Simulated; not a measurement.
**CHN (triplet): PBE, BLYP, r2SCAN, B97M-V, PBE0, B3LYP over vertical spin and charge gaps, def2-QZVPP**

Aim: run CHN (triplet) with these functionals over vertical spin and charge gaps, and hold them against the top wave-function level at the same points.

Computed with an electronic-structure code, Gaussian basis. Level: def2-QZVPP, all electrons in the functionals.

The runs, in order: PBE, BLYP, r2SCAN, B97M-V, PBE0, B3LYP, at charge 0, triplet; charge 0, singlet; charge 0, quintet; charge 1, doublet; charge 1, quartet.

2 further runs of the same task are left out: 2 set aside as unsound or not needed.

## 1. The geometry

The geometry is a PBE0/def2-TZVP stationary point (not a proven minimum).

3 atoms, charge 0, spin multiplicity 3.

Atoms are counted from 1 here; the program's logs count them from 0.

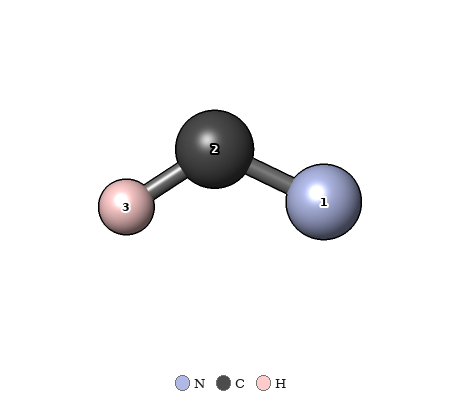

The geometry (nitrogen light blue, carbon dark grey, hydrogen pink); atoms are numbered from 1 in the order of the file.

Coordinates:

```xyz
3

N     0.0000    0.0792    0.6323
C     0.0000   -0.1496   -0.6235
H     0.0000    0.6827   -1.3569
```

No dispersion term is added; B97M-V holds VV10 nonlocal correlation. B3LYP takes the VWN-RPA correlation.

The geometry shown and the zero of energy belong to the point charge 0, triplet. The yardstick, UCCSD(T), and other wave-function levels (R restricted, U unrestricted, valence and pair active spaces) come from earlier runs.

## 2. PBE, charge 0, triplet

Input file in.yaml:

```yaml
crystal:
  periodic: [false, false, false]
  atoms:
    - {symbol: N, position_ang: [0.000000, 0.079164, 0.632274]}
    - {symbol: C, position_ang: [0.000000, -0.149608, -0.623475]}
    - {symbol: H, position_ang: [0.000000, 0.682652, -1.356932]}
basis:
  gaussian: {orbitals: "def2-QZVPP.json"}
magnetization: {spin_polarized: true, initial_magnetization: 2}
hamiltonian: {xc: {name: PBE}}
output: {orbitals: {seedname: orbitals}}
```

Run with:

```
dft run in.yaml --threads 1 --pin off --events-out ev --progress --plain --max-ram 2393MiB
```

The log of the run, cut to the lines that bear on the results:

```text
Functional definition: PBE
  name "PBE"
  cite "Perdew, Burke & Ernzerhof, Phys. Rev. Lett. 77, 3865 (1996) doi:10.1103/PhysRevLett.77.3865"
  parent pbe
[...]
404 factors; their error is unknown
[...]
mean field -2535.59424173 eV, -93.1813696959 hartree, gradient 1.6e-5 eV, S^2 2.003260; 4 other end points of the search recorded, 0 dependent functions left out
reference -2535.59427587 eV, -93.1813709507 hartree; 8, 6 occupied and 136, 138 virtual orbitals, 404 factors
Total energy: -2535.59427587 eV, -93.1813709507 hartree
```

Wall time 3.4 s (1 thread of Arm Neoverse V2, shared host).

From the report: ⟨S²⟩ of the determinant 2.003 (pure triplet: 2.00).

## 3. PBE, charge 0, singlet

Edit in.yaml of step 2 so:

```diff
@@ -8,3 +8,3 @@
   gaussian: {orbitals: "def2-QZVPP.json"}
-magnetization: {spin_polarized: true, initial_magnetization: 2}
+magnetization: {spin_polarized: true, initial_magnetization: 0}
 hamiltonian: {xc: {name: PBE}}
```

The command is unchanged.

The log of the run, cut to the lines that bear on the results:

```text
Functional definition: PBE
  name "PBE"
  cite "Perdew, Burke & Ernzerhof, Phys. Rev. Lett. 77, 3865 (1996) doi:10.1103/PhysRevLett.77.3865"
  parent pbe
[...]
404 factors; their error is unknown
[...]
mean field -2538.97008527 eV, -93.3054296578 hartree, gradient 9.3e-6 eV, S^2 0.000000; 0 other end points of the search recorded, 0 dependent functions left out
reference -2538.97011686 eV, -93.3054308190 hartree; 7, 7 occupied and 137, 137 virtual orbitals, 404 factors
Total energy: -2538.97011686 eV, -93.3054308190 hartree
```

Run time: 1.5 s. Hardware: 1 thread of Arm Neoverse V2, shared host.

From the report: ⟨S²⟩ of the determinant 0.000 (pure singlet: 0.00).

From charge 0, triplet: -325.7 kJ/mol.

## 4. PBE, charge 0, quintet

Edit in.yaml of step 3 so:

```diff
@@ -8,3 +8,3 @@
   gaussian: {orbitals: "def2-QZVPP.json"}
-magnetization: {spin_polarized: true, initial_magnetization: 0}
+magnetization: {spin_polarized: true, initial_magnetization: 4}
 hamiltonian: {xc: {name: PBE}}
```

Launched as before.

The log of the run, cut to the lines that bear on the results:

```text
Functional definition: PBE
  name "PBE"
  cite "Perdew, Burke & Ernzerhof, Phys. Rev. Lett. 77, 3865 (1996) doi:10.1103/PhysRevLett.77.3865"
  parent pbe
[...]
404 factors; their error is unknown
[...]
mean field -2530.81006734 eV, -93.0055545300 hartree, gradient 1.4e-5 eV, S^2 6.005900; 0 other end points of the search recorded, 0 dependent functions left out
reference -2530.81010312 eV, -93.0055558448 hartree; 9, 5 occupied and 135, 139 virtual orbitals, 404 factors
Total energy: -2530.81010312 eV, -93.0055558448 hartree
```

Run time: 1.6 s. Hardware: 1 thread of Arm Neoverse V2, shared host.

From the report: ⟨S²⟩ of the determinant 6.006 (pure quintet: 6.00).

From charge 0, triplet: +461.6 kJ/mol.

## 5. PBE, charge 1, doublet

Edit in.yaml of step 4 so:

```diff
@@ -8,3 +8,4 @@
   gaussian: {orbitals: "def2-QZVPP.json"}
-magnetization: {spin_polarized: true, initial_magnetization: 4}
+total_charge: 1
+magnetization: {spin_polarized: true, initial_magnetization: 1}
 hamiltonian: {xc: {name: PBE}}
```

Launched as before.

The log of the run, cut to the lines that bear on the results:

```text
Functional definition: PBE
  name "PBE"
  cite "Perdew, Burke & Ernzerhof, Phys. Rev. Lett. 77, 3865 (1996) doi:10.1103/PhysRevLett.77.3865"
  parent pbe
[...]
404 factors; their error is unknown
[...]
mean field -2526.10713994 eV, -92.8327251359 hartree, gradient 1.5e-5 eV, S^2 0.765636; 4 other end points of the search recorded, 0 dependent functions left out
reference -2526.10716669 eV, -92.8327261190 hartree; 7, 6 occupied and 137, 138 virtual orbitals, 404 factors
Total energy: -2526.10716669 eV, -92.8327261190 hartree
```

Wall time 3.8 s (1 thread of Arm Neoverse V2, shared host).

From the report: ⟨S²⟩ of the determinant 0.766 (pure doublet: 0.75).

From charge 0, triplet: +915.4 kJ/mol.

## 6. PBE, charge 1, quartet

Edit in.yaml of step 5 so:

```diff
@@ -9,3 +9,3 @@
 total_charge: 1
-magnetization: {spin_polarized: true, initial_magnetization: 1}
+magnetization: {spin_polarized: true, initial_magnetization: 3}
 hamiltonian: {xc: {name: PBE}}
```

The command is unchanged.

The log of the run, cut to the lines that bear on the results:

```text
Functional definition: PBE
  name "PBE"
  cite "Perdew, Burke & Ernzerhof, Phys. Rev. Lett. 77, 3865 (1996) doi:10.1103/PhysRevLett.77.3865"
  parent pbe
[...]
404 factors; their error is unknown
[...]
mean field -2522.51057828 eV, -92.7005539325 hartree, gradient 8.1e-6 eV, S^2 3.753342; 7 other end points of the search recorded, 0 dependent functions left out
reference -2522.51060997 eV, -92.7005550973 hartree; 8, 5 occupied and 136, 139 virtual orbitals, 404 factors
Total energy: -2522.51060997 eV, -92.7005550973 hartree
```

Wall time 7.5 s (1 thread of Arm Neoverse V2, shared host).

From the report: ⟨S²⟩ of the determinant 3.753 (pure quartet: 3.75).

From charge 0, triplet: +1262.4 kJ/mol.

## 7. BLYP, charge 0, triplet

Edit in.yaml of step 6 so:

```diff
@@ -8,5 +8,3 @@
   gaussian: {orbitals: "def2-QZVPP.json"}
-total_charge: 1
-magnetization: {spin_polarized: true, initial_magnetization: 3}
-hamiltonian: {xc: {name: PBE}}
-output: {orbitals: {seedname: orbitals}}
+magnetization: {spin_polarized: true, initial_magnetization: 2}
+hamiltonian: {xc: {name: BLYP}}
```

Same command.

The log of the run, cut to the lines that bear on the results:

```text
Functional definition: BLYP
  name "BLYP"
  cite "Becke, Phys. Rev. A 38, 3098 (1988) doi:10.1103/PhysRevA.38.3098"
  cite "Lee, Yang & Parr, Phys. Rev. B 37, 785 (1988) doi:10.1103/PhysRevB.37.785"
[...]
404 factors; their error is unknown
[...]
mean field -2538.20938127 eV, -93.2774743015 hartree, gradient 1.8e-5 eV, S^2 2.003132; 4 other end points of the search recorded, 0 dependent functions left out
reference -2538.20964256 eV, -93.2774839037 hartree; 8, 6 occupied and 136, 138 virtual orbitals, 404 factors
Total energy: -2538.20964256 eV, -93.2774839037 hartree
```

Wall time 3.6 s (1 thread of Arm Neoverse V2, shared host).

From the report: ⟨S²⟩ of the determinant 2.003 (pure triplet: 2.00).

## 8. BLYP, charge 0, singlet

Edit in.yaml of step 7 so:

```diff
@@ -8,3 +8,3 @@
   gaussian: {orbitals: "def2-QZVPP.json"}
-magnetization: {spin_polarized: true, initial_magnetization: 2}
+magnetization: {spin_polarized: true, initial_magnetization: 0}
 hamiltonian: {xc: {name: BLYP}}
```

Same command.

The log of the run, cut to the lines that bear on the results:

```text
Functional definition: BLYP
  name "BLYP"
  cite "Becke, Phys. Rev. A 38, 3098 (1988) doi:10.1103/PhysRevA.38.3098"
  cite "Lee, Yang & Parr, Phys. Rev. B 37, 785 (1988) doi:10.1103/PhysRevB.37.785"
[...]
404 factors; their error is unknown
[...]
mean field -2541.61543952 eV, -93.4026446335 hartree, gradient 2.4e-5 eV, S^2 0.000000; 0 other end points of the search recorded, 0 dependent functions left out
reference -2541.61569407 eV, -93.4026539881 hartree; 7, 7 occupied and 137, 137 virtual orbitals, 404 factors
Total energy: -2541.61569407 eV, -93.4026539881 hartree
```

It took 1.7 s on 1 thread of Arm Neoverse V2, shared host.

From the report: ⟨S²⟩ of the determinant 0.000 (pure singlet: 0.00).

From charge 0, triplet: -328.6 kJ/mol.

## 9. BLYP, charge 0, quintet

Edit in.yaml of step 8 so:

```diff
@@ -8,3 +8,3 @@
   gaussian: {orbitals: "def2-QZVPP.json"}
-magnetization: {spin_polarized: true, initial_magnetization: 0}
+magnetization: {spin_polarized: true, initial_magnetization: 4}
 hamiltonian: {xc: {name: BLYP}}
```

The command is unchanged.

The log of the run, cut to the lines that bear on the results:

```text
Functional definition: BLYP
  name "BLYP"
  cite "Becke, Phys. Rev. A 38, 3098 (1988) doi:10.1103/PhysRevA.38.3098"
  cite "Lee, Yang & Parr, Phys. Rev. B 37, 785 (1988) doi:10.1103/PhysRevB.37.785"
[...]
404 factors; their error is unknown
[...]
mean field -2533.27524517 eV, -93.0961481443 hartree, gradient 1.2e-5 eV, S^2 6.005388; 3 other end points of the search recorded, 0 dependent functions left out
reference -2533.27550425 eV, -93.0961576654 hartree; 9, 5 occupied and 135, 139 virtual orbitals, 404 factors
Total energy: -2533.27550425 eV, -93.0961576654 hartree
```

Run time: 3 s. Hardware: 1 thread of Arm Neoverse V2, shared host.

From the report: ⟨S²⟩ of the determinant 6.005 (pure quintet: 6.00).

From charge 0, triplet: +476.1 kJ/mol.

## 10. BLYP, charge 1, doublet

Edit in.yaml of step 9 so:

```diff
@@ -8,3 +8,4 @@
   gaussian: {orbitals: "def2-QZVPP.json"}
-magnetization: {spin_polarized: true, initial_magnetization: 4}
+total_charge: 1
+magnetization: {spin_polarized: true, initial_magnetization: 1}
 hamiltonian: {xc: {name: BLYP}}
```

The command is unchanged.

The log of the run, cut to the lines that bear on the results:

```text
Functional definition: BLYP
  name "BLYP"
  cite "Becke, Phys. Rev. A 38, 3098 (1988) doi:10.1103/PhysRevA.38.3098"
  cite "Lee, Yang & Parr, Phys. Rev. B 37, 785 (1988) doi:10.1103/PhysRevB.37.785"
[...]
404 factors; their error is unknown
[...]
mean field -2528.83763445 eV, -92.9330689585 hartree, gradient 5.4e-6 eV, S^2 0.763564; 4 other end points of the search recorded, 0 dependent functions left out
reference -2528.83785057 eV, -92.9330769005 hartree; 7, 6 occupied and 137, 138 virtual orbitals, 404 factors
Total energy: -2528.83785057 eV, -92.9330769005 hartree
```

It took 4.2 s on 1 thread of Arm Neoverse V2, shared host.

From the report: ⟨S²⟩ of the determinant 0.764 (pure doublet: 0.75).

From charge 0, triplet: +904.2 kJ/mol.

## 11. BLYP, charge 1, quartet

Edit in.yaml of step 10 so:

```diff
@@ -9,3 +9,3 @@
 total_charge: 1
-magnetization: {spin_polarized: true, initial_magnetization: 1}
+magnetization: {spin_polarized: true, initial_magnetization: 3}
 hamiltonian: {xc: {name: BLYP}}
```

Same command.

The log of the run, cut to the lines that bear on the results:

```text
Functional definition: BLYP
  name "BLYP"
  cite "Becke, Phys. Rev. A 38, 3098 (1988) doi:10.1103/PhysRevA.38.3098"
  cite "Lee, Yang & Parr, Phys. Rev. B 37, 785 (1988) doi:10.1103/PhysRevB.37.785"
[...]
404 factors; their error is unknown
[...]
mean field -2525.20236317 eV, -92.7994752028 hartree, gradient 1.9e-5 eV, S^2 3.753023; 7 other end points of the search recorded, 0 dependent functions left out
reference -2525.20259276 eV, -92.7994836400 hartree; 8, 5 occupied and 136, 139 virtual orbitals, 404 factors
Total energy: -2525.20259276 eV, -92.7994836400 hartree
```

It took 7.5 s on 1 thread of Arm Neoverse V2, shared host.

From the report: ⟨S²⟩ of the determinant 3.753 (pure quartet: 3.75).

From charge 0, triplet: +1255.0 kJ/mol.

## 12. r2SCAN, charge 0, triplet

Edit in.yaml of step 11 so:

```diff
@@ -8,4 +8,3 @@
   gaussian: {orbitals: "def2-QZVPP.json"}
-total_charge: 1
-magnetization: {spin_polarized: true, initial_magnetization: 3}
-hamiltonian: {xc: {name: BLYP}}
+magnetization: {spin_polarized: true, initial_magnetization: 2}
+hamiltonian: {xc: {name: r2SCAN}}
```

Launched as before.

The log of the run, cut to the lines that bear on the results:

```text
Functional definition: r2SCAN
  name "r2SCAN"
  cite "Furness, Kaplan, Ning, Perdew & Sun, J. Phys. Chem. Lett. 11, 8208 (2020) doi:10.1021/acs.jpclett.0c02405"
  cite "Furness, Kaplan, Ning, Perdew & Sun, J. Phys. Chem. Lett. 11, 9248 (2020) doi:10.1021/acs.jpclett.0c03077"
  parent r2scan
[...]
404 factors; their error is unknown
[...]
mean field -2537.35230323 eV, -93.2459772646 hartree, gradient 2.6e-5 eV, S^2 2.006263; 1 other end points of the search recorded, 0 dependent functions left out
reference -2537.35231509 eV, -93.2459777005 hartree; 8, 6 occupied and 136, 138 virtual orbitals, 404 factors
Total energy: -2537.35231509 eV, -93.2459777005 hartree
```

Wall time 4.1 s (1 thread of Arm Neoverse V2, shared host).

From the report: ⟨S²⟩ of the determinant 2.006 (pure triplet: 2.00).

## 13. r2SCAN, charge 0, singlet

Edit in.yaml of step 12 so:

```diff
@@ -8,3 +8,3 @@
   gaussian: {orbitals: "def2-QZVPP.json"}
-magnetization: {spin_polarized: true, initial_magnetization: 2}
+magnetization: {spin_polarized: true, initial_magnetization: 0}
 hamiltonian: {xc: {name: r2SCAN}}
```

Same command.

The log of the run, cut to the lines that bear on the results:

```text
Functional definition: r2SCAN
  name "r2SCAN"
  cite "Furness, Kaplan, Ning, Perdew & Sun, J. Phys. Chem. Lett. 11, 8208 (2020) doi:10.1021/acs.jpclett.0c02405"
  cite "Furness, Kaplan, Ning, Perdew & Sun, J. Phys. Chem. Lett. 11, 9248 (2020) doi:10.1021/acs.jpclett.0c03077"
  parent r2scan
[...]
404 factors; their error is unknown
[...]
mean field -2540.33605338 eV, -93.3556280600 hartree, gradient 2.9e-5 eV, S^2 0.000000; 1 other end points of the search recorded, 0 dependent functions left out
reference -2540.33606418 eV, -93.3556284569 hartree; 7, 7 occupied and 137, 137 virtual orbitals, 404 factors
Total energy: -2540.33606418 eV, -93.3556284569 hartree
```

Run time: 3.5 s. Hardware: 1 thread of Arm Neoverse V2, shared host.

From the report: ⟨S²⟩ of the determinant 0.000 (pure singlet: 0.00).

From charge 0, triplet: -287.9 kJ/mol.

## 14. r2SCAN, charge 0, quintet

Edit in.yaml of step 13 so:

```diff
@@ -8,3 +8,3 @@
   gaussian: {orbitals: "def2-QZVPP.json"}
-magnetization: {spin_polarized: true, initial_magnetization: 0}
+magnetization: {spin_polarized: true, initial_magnetization: 4}
 hamiltonian: {xc: {name: r2SCAN}}
```

Same command.

The log of the run, cut to the lines that bear on the results:

```text
Functional definition: r2SCAN
  name "r2SCAN"
  cite "Furness, Kaplan, Ning, Perdew & Sun, J. Phys. Chem. Lett. 11, 8208 (2020) doi:10.1021/acs.jpclett.0c02405"
  cite "Furness, Kaplan, Ning, Perdew & Sun, J. Phys. Chem. Lett. 11, 9248 (2020) doi:10.1021/acs.jpclett.0c03077"
  parent r2scan
[...]
404 factors; their error is unknown
[...]
mean field -2532.89130984 eV, -93.0820387812 hartree, gradient 8.3e-5 eV, S^2 6.010961; 0 other end points of the search recorded, 0 dependent functions left out
reference -2532.89132228 eV, -93.0820392383 hartree; 9, 5 occupied and 135, 139 virtual orbitals, 404 factors
Total energy: -2532.89132228 eV, -93.0820392383 hartree
```

Run time: 3.9 s. Hardware: 1 thread of Arm Neoverse V2, shared host.

From the report: ⟨S²⟩ of the determinant 6.011 (pure quintet: 6.00).

From charge 0, triplet: +430.4 kJ/mol.

## 15. r2SCAN, charge 1, doublet

Edit in.yaml of step 14 so:

```diff
@@ -8,3 +8,4 @@
   gaussian: {orbitals: "def2-QZVPP.json"}
-magnetization: {spin_polarized: true, initial_magnetization: 4}
+total_charge: 1
+magnetization: {spin_polarized: true, initial_magnetization: 1}
 hamiltonian: {xc: {name: r2SCAN}}
```

The command is unchanged.

The log of the run, cut to the lines that bear on the results:

```text
Functional definition: r2SCAN
  name "r2SCAN"
  cite "Furness, Kaplan, Ning, Perdew & Sun, J. Phys. Chem. Lett. 11, 8208 (2020) doi:10.1021/acs.jpclett.0c02405"
  cite "Furness, Kaplan, Ning, Perdew & Sun, J. Phys. Chem. Lett. 11, 9248 (2020) doi:10.1021/acs.jpclett.0c03077"
  parent r2scan
[...]
404 factors; their error is unknown
[...]
mean field -2527.59212361 eV, -92.8872972790 hartree, gradient 3.7e-6 eV, S^2 0.793366; 4 other end points of the search recorded, 0 dependent functions left out
reference -2527.59213181 eV, -92.8872975807 hartree; 7, 6 occupied and 137, 138 virtual orbitals, 404 factors
Total energy: -2527.59213181 eV, -92.8872975807 hartree
```

Wall time 10 s (1 thread of Arm Neoverse V2, shared host).

From the report: ⟨S²⟩ of the determinant 0.793 (pure doublet: 0.75).

From charge 0, triplet: +941.7 kJ/mol.

## 16. r2SCAN, charge 1, quartet

Edit in.yaml of step 15 so:

```diff
@@ -9,3 +9,3 @@
 total_charge: 1
-magnetization: {spin_polarized: true, initial_magnetization: 1}
+magnetization: {spin_polarized: true, initial_magnetization: 3}
 hamiltonian: {xc: {name: r2SCAN}}
```

Same command.

The log of the run, cut to the lines that bear on the results:

```text
Functional definition: r2SCAN
  name "r2SCAN"
  cite "Furness, Kaplan, Ning, Perdew & Sun, J. Phys. Chem. Lett. 11, 8208 (2020) doi:10.1021/acs.jpclett.0c02405"
  cite "Furness, Kaplan, Ning, Perdew & Sun, J. Phys. Chem. Lett. 11, 9248 (2020) doi:10.1021/acs.jpclett.0c03077"
  parent r2scan
[...]
404 factors; their error is unknown
[...]
mean field -2524.38431058 eV, -92.7694123248 hartree, gradient 5.1e-6 eV, S^2 3.756215; 1 other end points of the search recorded, 0 dependent functions left out
reference -2524.38431988 eV, -92.7694126666 hartree; 8, 5 occupied and 136, 139 virtual orbitals, 404 factors
Total energy: -2524.38431988 eV, -92.7694126666 hartree
```

It took 6.5 s on 1 thread of Arm Neoverse V2, shared host.

From the report: ⟨S²⟩ of the determinant 3.756 (pure quartet: 3.75).

From charge 0, triplet: +1251.2 kJ/mol.

## 17. B97M-V, charge 0, triplet

Edit in.yaml of step 16 so:

```diff
@@ -8,4 +8,3 @@
   gaussian: {orbitals: "def2-QZVPP.json"}
-total_charge: 1
-magnetization: {spin_polarized: true, initial_magnetization: 3}
-hamiltonian: {xc: {name: r2SCAN}}
+magnetization: {spin_polarized: true, initial_magnetization: 2}
+hamiltonian: {xc: {name: B97M-V}}
```

The command is unchanged.

The log of the run, cut to the lines that bear on the results:

```text
Functional definition: B97M-V
  name "B97M-V"
  cite "Mardirossian & Head-Gordon, J. Chem. Phys. 142, 074111 (2015) doi:10.1063/1.4907719"
  cite "Becke, J. Chem. Phys. 107, 8554 (1997) doi:10.1063/1.475007"
  cite "Vydrov & Van Voorhis, J. Chem. Phys. 133, 244103 (2010) doi:10.1063/1.3521275"
  # Of w^i u^j: cxij and so on, Table III.
[...]
  gx(w, u) = cx00 + cx01*u + cx02*u^2 + (cx10 + cx11*u)*w
[...]
  gos(w, u) = cos00 + cos01*u + cos03*u^3 + cos10*w + cos32*w^3*u^2
[...]
      + integral(e_c_pw_mod_opposite_spin*gos(b97_w_opposite, b97_u_opposite)) + vv10(b, c)
404 factors; their error is unknown
[...]
mean field -2538.38382593 eV, -93.2838850247 hartree, gradient 1.8e-5 eV, S^2 2.005541; 1 other end points of the search recorded, 0 dependent functions left out
reference -2538.38387364 eV, -93.2838867779 hartree; 8, 6 occupied and 136, 138 virtual orbitals, 404 factors
Total energy: -2538.38387364 eV, -93.2838867779 hartree
```

It took 12 s on 1 thread of Arm Neoverse V2, shared host.

From the report: ⟨S²⟩ of the determinant 2.006 (pure triplet: 2.00).

## 18. B97M-V, charge 0, singlet

Edit in.yaml of step 17 so:

```diff
@@ -8,3 +8,3 @@
   gaussian: {orbitals: "def2-QZVPP.json"}
-magnetization: {spin_polarized: true, initial_magnetization: 2}
+magnetization: {spin_polarized: true, initial_magnetization: 0}
 hamiltonian: {xc: {name: B97M-V}}
```

The command is unchanged.

The log of the run, cut to the lines that bear on the results:

```text
Functional definition: B97M-V
  name "B97M-V"
  cite "Mardirossian & Head-Gordon, J. Chem. Phys. 142, 074111 (2015) doi:10.1063/1.4907719"
  cite "Becke, J. Chem. Phys. 107, 8554 (1997) doi:10.1063/1.475007"
  cite "Vydrov & Van Voorhis, J. Chem. Phys. 133, 244103 (2010) doi:10.1063/1.3521275"
  # Of w^i u^j: cxij and so on, Table III.
[...]
  gx(w, u) = cx00 + cx01*u + cx02*u^2 + (cx10 + cx11*u)*w
[...]
  gos(w, u) = cos00 + cos01*u + cos03*u^3 + cos10*w + cos32*w^3*u^2
[...]
      + integral(e_c_pw_mod_opposite_spin*gos(b97_w_opposite, b97_u_opposite)) + vv10(b, c)
404 factors; their error is unknown
[...]
mean field -2541.54946965 eV, -93.4002202857 hartree, gradient 5.7e-5 eV, S^2 0.000000; 1 other end points of the search recorded, 0 dependent functions left out
reference -2541.54951369 eV, -93.4002219041 hartree; 7, 7 occupied and 137, 137 virtual orbitals, 404 factors
Total energy: -2541.54951369 eV, -93.4002219041 hartree
```

Run time: 10 s. Hardware: 1 thread of Arm Neoverse V2, shared host.

From the report: ⟨S²⟩ of the determinant 0.000 (pure singlet: 0.00).

From charge 0, triplet: -305.4 kJ/mol.

(Part 1 of 2 ends here.)
